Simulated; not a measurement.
# Formation energy and levels of the substitutional impurity Sn_N in AlGaN2 (P3m1)

Aim: at which Fermi levels does Sn_N in AlGaN2 (P3m1) change its charge? The model is a cell of 32 host atoms with 1 N taken out and 1 Sn put in.

Program: an electronic-structure code. Level of theory: place-levels on PBEsol runs: charge-transition levels and formation energies with image-charge correction and potential alignment at the atomic sites; PAW set soft_1. Results are calculated unless marked as measured.

### Step 1. The structure

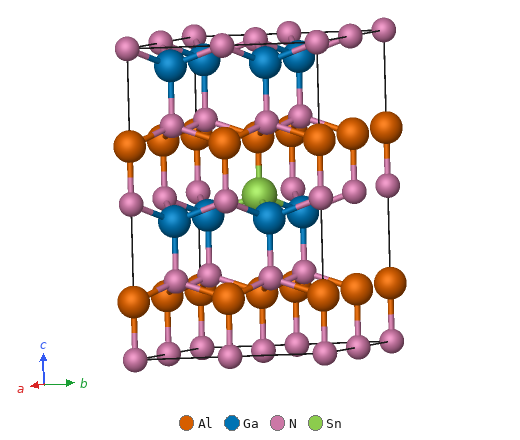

Start, viewed slightly off an axis; aluminium orange, gallium blue, nitrogen pink, tin green. Bonds to atoms that aren't drawn are left out. Some periodic images of atoms are drawn too.

The cell holds 32 atoms: 8 Al, 8 Ga, 15 N and 1 Sn. Cell: a = 6.293 Å, b = 6.293 Å, c = 10.193 Å, α = 90.0°, β = 90.0°, γ = 120.0°. It derives from AlGaN2 (space group P3m1). Nearest the centre at fractional (0.500, 0.500, 0.314): Sn28 at 0.00 Å, Al25 at 1.90 Å, Ga10 at 1.93 Å, Ga26 at 1.93 Å, Ga2 at 1.93 Å, N15 at 3.07 Å, N31 at 3.07 Å, N7 at 3.07 Å.

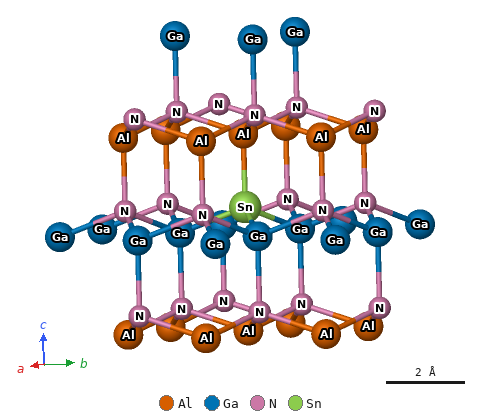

The atoms within 5 Å of the centre.

Structure file:

```xyz
32
Lattice="6.2932 0.0000 0.0000 -3.1466 5.4501 0.0000 0.0000 0.0000 10.1928" Properties=species:S:1:pos:R:3 pbc="T T T"
Al    0.0000    0.0000    5.0940
Ga    1.5733    0.9083    2.5340
N     1.5733    0.9083    0.5735
N     0.0000    0.0000    3.1961
Al    0.0000    0.0000   10.1904
Ga    1.5733    0.9083    7.6304
N     1.5733    0.9083    5.6699
N     0.0000    0.0000    8.2925
Al   -1.5733    2.7250    5.0940
Ga    0.0000    3.6334    2.5340
N     0.0000    3.6334    0.5735
N    -1.5733    2.7250    3.1961
Al   -1.5733    2.7250   10.1904
Ga    0.0000    3.6334    7.6304
N     0.0000    3.6334    5.6699
N    -1.5733    2.7250    8.2925
Al    3.1466    0.0000    5.0940
Ga    4.7199    0.9083    2.5340
N     4.7199    0.9083    0.5735
N     3.1466    0.0000    3.1961
Al    3.1466    0.0000   10.1904
Ga    4.7199    0.9083    7.6304
N     4.7199    0.9083    5.6699
N     3.1466    0.0000    8.2925
Al    1.5733    2.7250    5.0940
Ga    3.1466    3.6334    2.5340
N     3.1466    3.6334    0.5735
Sn    1.5733    2.7250    3.1961
Al    1.5733    2.7250   10.1904
Ga    3.1466    3.6334    7.6304
N     3.1466    3.6334    5.6699
N     1.5733    2.7250    8.2925
```

Known beforehand: the electronic dielectric constant, (5.11, 5.11, 5.28), and the static one, (9.10, 9.10, 10.27), computed on the host (DFPT, PBEsol).

The cell's shortest repeat is 6.3 Å.

### Step 2. What was run first

A transition level is the Fermi level at which two charge states cost the same, so each charge needs its own total energy, at its own relaxed structure.

The atoms start from small random displacements, which break the site symmetry. Forces are taken on a 2×2×2 shifted mesh. The cell holds 1 electron more than the neutral one, with a uniform background that keeps it neutral on the whole.

The sampling was tested on the host first: at the k-points planned (1x1x1 shifted 0.25 0.25 0.25) its energy lies -0.112 eV an atom from the dense-mesh value, a large miss, so this sampling is coarse for the host.

One state's input; the others differ in charge, spin, start and seed, and in occupations where the table says so.

Contents of qm1.relax/input.yaml:

```yaml
crystal:
  lattice:
    - [3.14660603, 0.0, 0.0]
    - [-1.57330301, 2.72504075, 0.0]
    - [0.0, 0.0, 5.09640769]
  atoms:
    - { symbol: Al, position: [0.0, 0.0, 0.99952637] }
    - { symbol: Ga, position: [0.66666667, 0.33333333, 0.49720556] }
    - { symbol: "N", position: [0.66666667, 0.33333333, 0.11253639] }
    - { symbol: "N", position: [0.0, 0.0, 0.62713169] }
  supercell: [2, 2, 2]
  defects: [{ substitution: { at: 27, symbol: Sn } }]
total_charge: -1
basis:
  ecutwfc: 420
  xc_grid: 2
hamiltonian:
  xc: pbesol
  pseudopotentials: { kind: paw, paw: { folder: soft_1 }, xc_functional: pbe }
kpoints:
  mp_grid: { grid: [2, 2, 2], shift: [0.5, 0.5, 0.5] }
scf:
  occupations: { method: fixed }
  max_iter: 100
output:
  forces: true
  charged_corrections: { epsilon: [5.11, 5.11, 5.28], static_epsilon: [9.1, 9.1, 10.27] }
relax:
  f_tol: 0.01
  max_steps: 80
  random_displacement: { seed: 7561 }
checkpoint:
  write: "../qm1.relax.run"
  compress: false
  write_wavefunctions: true
  write_every: 100000
```

Started as:

```sh
dft run input.yaml --threads 4 --pin off --max-ram 15073MiB --backend cpu --events-out ev --progress --plain --runs-dir out
```

The run of this state that the levels use, under PBEsol:

Contents of qm1.point/input.yaml:

```yaml
crystal:
  checkpoint: "../qm1.relax.run"
  host: checkpoint
total_charge: -1
basis:
  ecutwfc: 420
  xc_grid: 2
hamiltonian:
  xc: pbesol
  pseudopotentials: { kind: paw, paw: { folder: soft_1 }, xc_functional: pbe }
kpoints:
  mp_grid: { grid: [2, 2, 2], shift: [0.5, 0.5, 0.5] }
scf:
  occupations: { method: fixed }
  max_iter: 100
output:
  forces: true
  eigenvalues: true
  charged_corrections:
    epsilon: [5.11, 5.11, 5.28]
    static_epsilon: [9.1, 9.1, 10.27]
    defect_position: [0.5, 0.5, 0.313566]
  eigenstates: { localisation: true }
  populations: true
  band_densities: [{ bands: [v1, v1] }, { bands: [c1, c1] }]
  write_density: true
  write_potential: true
  volumetric_format: npy
checkpoint:
  read: "../qm1.relax.run"
  write: "../qm1.point.run"
  compress: false
  write_wavefunctions: false
  write_every: 100000
```

Relaxations under PBEsol at a 2×2×2 shifted mesh; times on 4 threads of Intel Xeon Platinum 8375C at 2.90GHz (Ice Lake), shared host:

```csv
charge,moment (μB),occupations,outcome,steps,largest displacement against the far atoms (Å),time
−1,0,fixed,converged,8,0.67,31 s
0,1,fixed,converged,9,0.78,68 s
−1,2,fixed,converged,8,0.52,59 s
```

Single points under PBEsol at a 2×2×2 shifted mesh; times on 4 threads of Intel Xeon Platinum 8375C at 2.90GHz (Ice Lake), shared host:

```csv
charge,moment (μB),occupations,outcome,time
−1,0,fixed,converged,4.3 s
0,1,fixed,converged,11 s
−1,2,fixed,converged,12 s
```

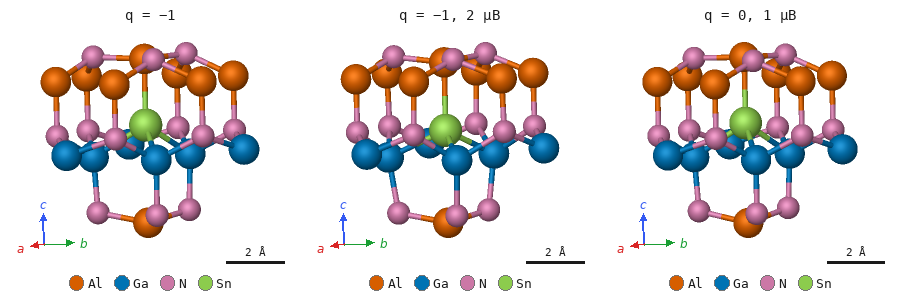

The structures near the centre after relaxation with PBEsol, by charge.

Distances (Å) from Sn28 to the nearest atoms after relaxation with PBEsol:

```csv
charge,moment (μB),1.,2.,3.,4.,5.,6.
−1,0,Ga 2.28,Ga 2.28,Ga 2.28,Al 2.31,N 3.05,N 3.06
−1,2,Ga 2.36,Ga 2.36,Ga 2.36,Al 2.38,N 3.14,N 3.14
0,1,Ga 2.33,Ga 2.33,Ga 2.33,Al 2.35,N 2.99,N 2.99
```

### Step 3. place-levels, PBEsol, a 2×2×2 shifted mesh

A charged cell interacts with its images and the background, and its potential has another zero than the host's. place-levels removes the first by a point-charge model, screened by the static dielectric constant since the ions have relaxed around the charge, and the second by comparing potentials at atoms far from the defect.

The host is a run of the defect-free crystal in the same cutoffs, grids and k-points, so that basis and sampling errors cancel in part in the differences. Its band edges come from a run of the primitive cell that searches the zone for them. The host is run in a cell of 16 atoms on a matching mesh. Chemical potentials are energies per atom of N (N2 molecule) and Sn (alpha-Sn (diamond)), run with the same functional and cutoff.

Contents of levels.point.yaml:

```yaml
host:
  run: host.point.run
  levels_from: { run: edges.point.run }
states: [qm1.point.run, q0_M1.point.run, qm1_M2.point.run]
geometry_from:
  qm1.point.run: qm1.relax.run
  q0_M1.point.run: q0_M1.relax.run
  qm1_M2.point.run: qm1_M2.relax.run
  host.point.run: host.relax.run
chemical_potentials:
  "N":
    energy: -378.476431
    dataset: "<sha256 of the dataset>"
  Sn:
    energy: -5949.821898
    dataset: <sha256 of the dataset>
epsilon: [5.11, 5.11, 5.28]
static_epsilon: [9.1, 9.1, 10.27]
vertical:
  - { from: qm1.point.run, to: qm1.point_neutral.run }
  - { from: qm1_M2.point.run, to: qm1_M2.point_neutral.run }
```

Started as:

```sh
dft place-levels levels.point.yaml -- --threads 4 --pin off --max-ram 15073MiB
```

Numbers of over 12 decimals in the logs are rounded to 6 here.

The log of the run:

```text
[... repeated set-up lines and file paths are left out, and long positions are rounded to six places ...]
(0/-1) 2.818 eV above the valence edge (+2.891 eV without the band-filling correction), 0.000 eV under the conduction edge
formation energy of charge 0: +9.882 eV with the Fermi level at the valence edge
formation energy of charge -1: +12.700 eV with the Fermi level at the valence edge
vertical -1 to 0: no energy, since no alignment is typed
  the change from vertical[0].from (qm1.point.run) to vertical[0].to (qm1.point_neutral.run): by its potential at epsilon [5.11, 5.11, 5.28] it stands at 0.467 0.534 0.290, with an rms radius of about 1.9 Å (1.2 1.2 0.7 Å across the planes of the cell's [...]
vertical -1 to 0: no energy, since no alignment is typed
  the change from vertical[1].from (qm1_M2.point.run) to vertical[1].to (qm1_M2.point_neutral.run): by its potential at epsilon [5.11, 5.11, 5.28] it stands at 0.297 0.701 0.250, with an rms radius of about 2.7 Å (1.7 1.7 1.1 Å across the planes of the cell's [...]
  edges by pbesol of host.levels_from (edges.point.run), its mesh sampled to repeats of 30.58 Å (the valence edge +0.170 eV and the conduction edge -1.137 eV from those of the host's own run), gap 2.818 eV; the host is sampled to repeats of 12.59 Å
  the defect's cells are sampled to repeats of 12.59 Å, like sampling
  charge 0: +0.000 eV for its dipole among its images, +0.000 omitted
  charge -1: -45780.5508 eV with its correction of -0.559 eV, at epsilon [9.1, 9.1, 10.27], aligned at sites: +0.8393 eV, mean over 24 atomic sites at or beyond 3.15 Å from the host's site at [0.5001, 0.4999, 0.3136] by the defect at [0.5000, 0.5000, 0.3136], [...]
  charge -1: states[2] (qm1_M2.point.run) stands 0.448 eV higher, with a moment of 2.00 μB against 0.00
  of states[1] (q0_M1.point.run): its displacements don't fall off away from the defect: farther atoms stand 0.054 Å off the host's places. [...]
  of states[0] (qm1.point.run): it parts from the run at its places by a charge that spreads by about 1.2 Å along one vector (0.9 Å or more is wide), by its potential at epsilon [5.11, 5.11, 5.28], taken for that of held ions (one typed too small widens it), [...]
  of states[2] (qm1_M2.point.run): it parts from the run at its places by a charge that spreads by about 1.7 Å along one vector (0.9 Å or more is wide), by its potential at epsilon [5.11, 5.11, 5.28], taken for that of held ions (one typed too small widens [...]
  of vertical[0].from (qm1.point.run): its displacements don't fall off away from the defect: farther atoms stand 0.049 Å off the host's places. [...]
  of vertical[0].to (qm1.point_neutral.run): its displacements don't fall off away from the defect: farther atoms stand 0.049 Å off the host's places. [...]
  of vertical[1].from (qm1_M2.point.run): its moments differ from the host's by 1.6 Bohr magnetons in all (their sizes sum to 1.6), and by over 0.25 at 1 of the sites, 1 far from the defect: check that it is in the host's magnetic order and in its lowest [...]
  of vertical[1].to (qm1_M2.point_neutral.run): its displacements don't fall off away from the defect: farther atoms stand 0.065 Å off the host's places. [...]
```

Wall time 0.27 s (4 threads of Intel Xeon Platinum 8375C at 2.90GHz (Ice Lake), shared host).

Under PBEsol the gap is 2.82 eV, (0/−1) 2.82 (with band filling) eV.

Levels between the charges placed, in eV above the valence top:

```csv
,gap (eV),(0/−1)
PBEsol,2.82,2.82
```

Corrections by state:

```csv
charge,moment (μB),image terms and alignment (eV),band filling (eV),ε used,"over the lowest of its charge, as the program ranks them, band filling apart (eV)"
0,1.0,0.000,-,-,0.000
−1,0.0,-0.559,-0.073,"principal values (9.10, 9.10, 10.27)",0.000
−1,2.0,-0.517,-,"principal values (9.10, 9.10, 10.27)",0.448
```

The charged structures listed were also run neutral, and place-levels reads from each pair, by the potential or the spins, how wide the charge is by which they differ; that can be the carrier of either run.

```csv
charge,rms radius (Å),spread where it is widest against the cell (Å),wide from (Å),reading
−1,1.9,1.23,0.94,wide
```

The neutral runs of these pairs need not share the spin of the lowest neutral state, and very wide values only mean spread over the cell.

From the program's caveats on the states, each cut to its opening words:

- charge 0 (1 μB): its displacements don't fall off away from the defect: farther atoms stand 0.054 Å off the host's places
- charge 0 (1 μB), −1 (2 μB): flagged: stability check not made
- charge −1: it parts from the run at its places by a charge that spreads by about 1.2 Å along one vector (0.9 Å or more is wide), by its potential at epsilon [5.11, 5.11, [...]
- charge −1: a band-filling correction moves a carrier to the host's band edge, which changes its energy by -0.073 eV
- charge −1: the far atoms show a dipole or second moment of the defect's charge, for which the correction takes or leaves out 0.14 eV: further moments aren't read, and the [...]
- charge −1: its displacements don't fall off away from the defect: farther atoms stand 0.049 Å off the host's places
- charge −1 (2 μB): it parts from the run at its places by a charge that spreads by about 1.7 Å along one vector (0.9 Å or more is wide), by its potential at epsilon [5.11, 5.11, [...]
- charge −1 (2 μB): its moments differ from the host's by 1.6 Bohr magnetons in all (their sizes sum to 1.6), and by over 0.25 at 1 of the sites, 1 far from the defect: check that [...]
- charge −1 (2 μB): its displacements don't fall off away from the defect: farther atoms stand 0.065 Å off the host's places
- charge −1 (2 μB): its moments are held at its close (magnetization.spin_locking), by a field of 0.165 eV a Bohr magneton, and its energy and levels are of the state that this [...]

Formation energies (eV), elemental references (Δμ(N) = 0.00 eV, Δμ(Sn) = 0.00 eV):

```csv
charge,Fermi level at the valence top,at the conduction bottom
0,9.88,9.88
−1,12.70,9.88
```

### Step 4. place-levels, PBEsol, smearing width 0.2

Contents of qm1.s0/input.yaml:

```yaml
crystal:
  checkpoint: "../qm1.relax.run"
  host: checkpoint
total_charge: -1
basis:
  ecutwfc: 420
  xc_grid: 2
hamiltonian:
  xc: pbesol
  pseudopotentials: { kind: paw, paw: { folder: soft_1 }, xc_functional: pbe }
kpoints:
  mp_grid: { grid: [2, 2, 2], shift: [0.5, 0.5, 0.5] }
scf:
  occupations: { method: fermi_dirac, width: 0.2 }
  max_iter: 100
output:
  forces: true
  eigenvalues: true
  charged_corrections:
    epsilon: [5.11, 5.11, 5.28]
    static_epsilon: [9.1, 9.1, 10.27]
    defect_position: [0.5, 0.5, 0.313566]
checkpoint:
  write: "../qm1.s0.run"
  compress: false
  write_wavefunctions: false
  write_every: 100000
```

Run time: 7.9 s. Hardware: 4 threads; peak memory 1.3 GiB; 29 s of CPU time.

Contents of levels.s0.yaml:

```yaml
host:
  run: host.s0.run
  levels_from: { run: edges.s0.run }
states: [qm1.s0.run, q0_M1.s0.run, qm1_M2.s0.run]
geometry_from:
  qm1.s0.run: qm1.relax.run
  q0_M1.s0.run: q0_M1.relax.run
  qm1_M2.s0.run: qm1_M2.relax.run
  host.s0.run: host.relax.run
```

Started as:

```sh
dft place-levels levels.s0.yaml -- --threads 4 --pin off --max-ram 15073MiB
```

The log of the run:

```text
Error: host.levels_from (edges.s0.run): the run gave no band edges, against which a level of a defect is told, its loop converged no empty level, or its smearing fills levels in part, or, by the occupations that it states, others than those under its Fermi [...]
```

Wall time 0.07 s (4 threads).

The program refused the input before any cycle.

The program's message: “Error: host.levels_from (edges.s0.run): the run gave no band edges, against which a level of a defect is told, its loop converged no empty level, or its smearing fills levels in part, or, by the occup …”

### Step 5. Placing the levels, PBEsol, smearing width 0.2

qm1.s0/input.yaml is that of step 4.

Wall time 7.9 s (4 threads); peak memory 1.3 GiB; 29 s of CPU time.

Contents of levels.s0.own_edges.yaml:

```yaml
host:
  run: host.s0.run
states: [qm1.s0.run, q0_M1.s0.run, qm1_M2.s0.run]
geometry_from:
  qm1.s0.run: qm1.relax.run
  q0_M1.s0.run: q0_M1.relax.run
  qm1_M2.s0.run: qm1_M2.relax.run
  host.s0.run: host.relax.run
```

Started as:

```sh
dft place-levels levels.s0.own_edges.yaml -- --threads 4 --pin off --max-ram 15073MiB
```

The log of the run:

```text
[...]
edges by pbesol of host.levels_from (<dir>), its mesh sampled to repeats of 12.59 Å (the valence edge +0.165 eV and the conduction edge -1.140 eV from those of the host's own run), gap 2.819 eV; the host is sampled to repeats of 12.59 Å
[... the lines on each state left out ...]
```

Run time: 2.8 s. Hardware: 4 threads.

Under PBEsol the gap is 2.82 eV, (0/−1) 2.95 (outside the gap) (with band filling) eV.

### Step 6. Levels against the band edges, PBEsol, density cutoff ratio 6

qm1.s1/input.yaml, as its differences from qm1.s0/input.yaml of step 5:

```diff
@@ -7,2 +7,3 @@
   xc_grid: 2
+  ecutrho_ratio: 6
 hamiltonian:
@@ -13,3 +14,3 @@
 scf:
-  occupations: { method: fermi_dirac, width: 0.2 }
+  occupations: { method: fixed }
   max_iter: 100
@@ -23,3 +24,3 @@
 checkpoint:
-  write: "../qm1.s0.run"
+  write: "../qm1.s1.run"
   compress: false
```

Elapsed: 8.4 s, on 4 threads; peak memory 1.4 GiB; 30 s of CPU time.

Contents of levels.s1.yaml:

```yaml
host:
  run: host.s1.run
states: [qm1.s1.run, q0_M1.s1.run, qm1_M2.s1.run]
geometry_from:
  qm1.s1.run: qm1.relax.run
  q0_M1.s1.run: q0_M1.relax.run
  qm1_M2.s1.run: qm1_M2.relax.run
  host.s1.run: host.relax.run
```

Started as:

```sh
dft place-levels levels.s1.yaml -- --threads 4 --pin off --max-ram 15073MiB
```

The log of the run:

```text
[...]
edges by pbesol, gap 2.819 eV; the host is sampled to repeats of 12.59 Å
[... the lines on each state left out ...]
```

The job ended after 0.15 s (4 threads).

Under PBEsol the gap is 2.82 eV, (0/−1) 2.82 (with band filling) eV; the stage before (PBEsol) gave a gap of 2.82 eV and levels within 0.13 eV of these.

### Step 7. place-levels, PBEsol, SCF threshold 0.0001

qm1.s2/input.yaml, as its differences from qm1.s1/input.yaml of step 6:

```diff
@@ -7,3 +7,2 @@
   xc_grid: 2
-  ecutrho_ratio: 6
 hamiltonian:
@@ -16,2 +15,3 @@
   max_iter: 100
+  convergence: { dr2_threshold: 0.0001 }
 output:
@@ -24,3 +24,3 @@
 checkpoint:
-  write: "../qm1.s1.run"
+  write: "../qm1.s2.run"
   compress: false
```

Run time: 7.4 s. Hardware: 4 threads; peak memory 1.2 GiB.

Contents of levels.s2.yaml:

```yaml
host:
  run: host.s2.run
  levels_from: { run: edges.s2.run }
states: [qm1.s2.run, q0_M1.s2.run, qm1_M2.s2.run]
geometry_from:
  qm1.s2.run: qm1.relax.run
  q0_M1.s2.run: q0_M1.relax.run
  qm1_M2.s2.run: qm1_M2.relax.run
  host.s2.run: host.relax.run
```

Started as:

```sh
dft place-levels levels.s2.yaml -- --threads 4 --pin off --max-ram 15073MiB
```

The log of the run:

```text
[...]
edges by pbesol of host.levels_from (edges.s2.run), its mesh sampled to repeats of 30.58 Å (the valence edge +0.168 eV and the conduction edge -1.138 eV from those of the host's own run), gap 2.819 eV; the host is sampled to repeats of 12.59 Å
[... the lines on each state left out ...]
```

Run time: 0.19 s. Hardware: 4 threads.

Under PBEsol the gap is 2.82 eV, (0/−1) 2.82 (with band filling) eV; the stage before (PBEsol) gave a gap of 2.82 eV and levels within 0.00 eV of these.

### Step 8. Placing the levels, PBEsol, smearing width 0.05

qm1.s3/input.yaml, as its differences from qm1.s2/input.yaml of step 7:

```diff
@@ -13,5 +13,4 @@
 scf:
-  occupations: { method: fixed }
+  occupations: { method: fermi_dirac, width: 0.05 }
   max_iter: 100
-  convergence: { dr2_threshold: 0.0001 }
 output:
@@ -24,3 +23,3 @@
 checkpoint:
-  write: "../qm1.s2.run"
+  write: "../qm1.s3.run"
   compress: false
```

The job ended after 7.4 s (4 threads; peak memory 1.2 GiB; 27 s of CPU time).

Contents of levels.s3.yaml:

```yaml
host:
  run: host.s3.run
  levels_from: { run: edges.s3.run }
states: [qm1.s3.run, q0_M1.s3.run, qm1_M2.s3.run]
geometry_from:
  qm1.s3.run: qm1.relax.run
  q0_M1.s3.run: q0_M1.relax.run
  qm1_M2.s3.run: qm1_M2.relax.run
  host.s3.run: host.relax.run
```

Started as:

```sh
dft place-levels levels.s3.yaml -- --threads 4 --pin off --max-ram 15073MiB
```

The log of the run:

```text
[...]
[... the lines on each state left out ...]
```

Elapsed: 0.21 s, on 4 threads.

Under PBEsol the gap is 2.82 eV, (0/−1) 2.82 (with band filling) eV; the stage before (PBEsol) gave a gap of 2.82 eV and levels within 0.00 eV of these.

(Part 1 of 2 ends here.)

[Logs are printed without paths, hosts, clocks, repeated set-up lines and the standing remarks that a program may print on its own settings, such as how far it seeks lower states.]

[Hosts, paths, dates, database ids (printed as entryN), source tags and the programs' standing remarks are cut or masked in the printed files.]

[Where a table of states has a column of steps, it counts the stored structures, which are thinned; the runs took as many ionic steps or more.]

[A defect's name tells the site on which it was built; relaxed atoms can leave that site.]

[For some hosts the program warned that the k-mesh of the response run may be too coarse for force constants and the static dielectric constant; such warnings are not shown here.]
